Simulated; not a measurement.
# Vibrational spectrum of crystalline LaPd₂Ge₂

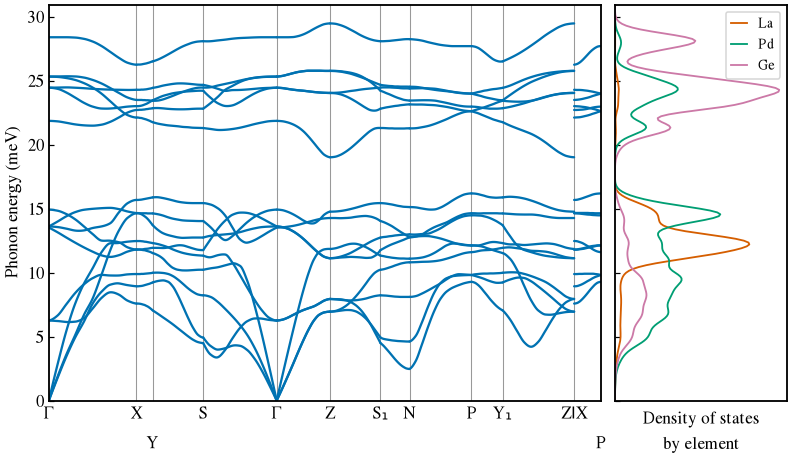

LaPd₂Ge₂, tetragonal, space group I4/mmm (No. 139); a = 4.336 Å and c = 10.082 Å. Frequencies computed with PBEsol from force constants that density-functional perturbation theory gave on 4 × 4 × 4 wavevectors (a plane-wave cutoff of 420 eV and 12 × 12 × 12 k-points), at the computed lattice constants. The density of states beside it is slightly smoothed.

The primitive cell holds five atoms, which makes 15 branches: three acoustic ones and 12 optical ones. On the lines shown the spectrum ends at 29.5 meV, at Z. Between 16.2 and 19.0 meV there are no modes; this gap parts the lower 9 branches from the upper 6. Pd has most of the kinetic energy under the gap (about 50 %), Ge over it (about 75 %). Half of the modes lie below 14.1 meV. At 300 K the thermal energy kT corresponds to 25.9 meV; the harmonic heat capacity then reaches 96 % of the classical 3R per mole of atoms. The zero-point energy comes to 24 meV per atom.

Measured cost: 34 s on 1 × NVIDIA GB200 with 16 threads of Arm Neoverse V2, shared host (DFPT phonons, PBEsol, LaGe2Pd2, 5 atoms, k-mesh 12×12×12, cutoff 420 eV, q-mesh 4×4×4).
